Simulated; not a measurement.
# Counting the atoms in a cell of Ba₂CaCu₂HgO₆

Ba₂CaCu₂HgO₆ (space group P4/mmm, No. 123); a = 3.899 Å and c = 12.983 Å. This is the relaxed structure, by PBE.

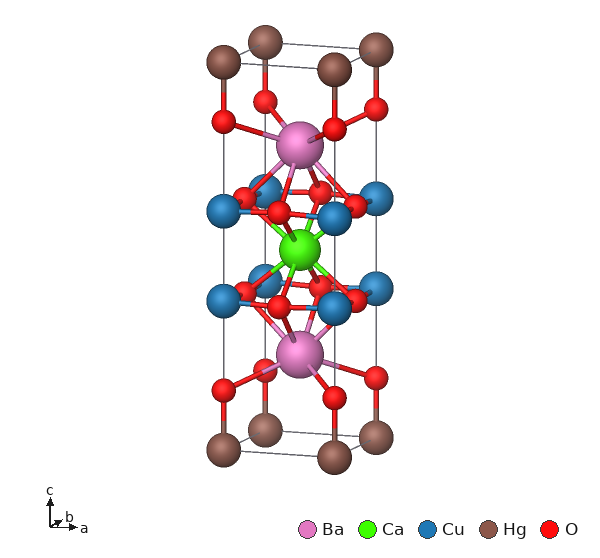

An atom on a face belongs half to this cell, one on an edge a quarter and one at a corner an eighth, since the neighbouring cells share it. That gives:

| element | place | drawn | share of each | atoms |
| --- | --- | --- | --- | --- |
| Ba | inside | 2 | 1 | 2 |
| Ca | inside | 1 | 1 | 1 |
| Cu | on an edge | 8 | 1/4 | 2 |
| Hg | at a corner | 8 | 1/8 | 1 |
| O | on an edge | 8 | 1/4 | 2 |
| O | on a face | 8 | 1/2 | 4 |

So the cell holds 2 Ba, 1 Ca, 2 Cu, 1 Hg and 6 O, which is one formula unit of Ba₂CaCu₂HgO₆.

Its volume is 197.35 Å³ and the atoms in it weigh 738.41 u, so the density is 738.41 × 1.6605 / 197.35 = 6.21 g/cm³.

Measured cost: 56 s on 8 threads of Arm Neoverse V2, shared host (cell relaxation, PBE, Ba2CaCu2HgO6, 12 atoms, k-mesh 8×8×4, cutoff 420 eV).
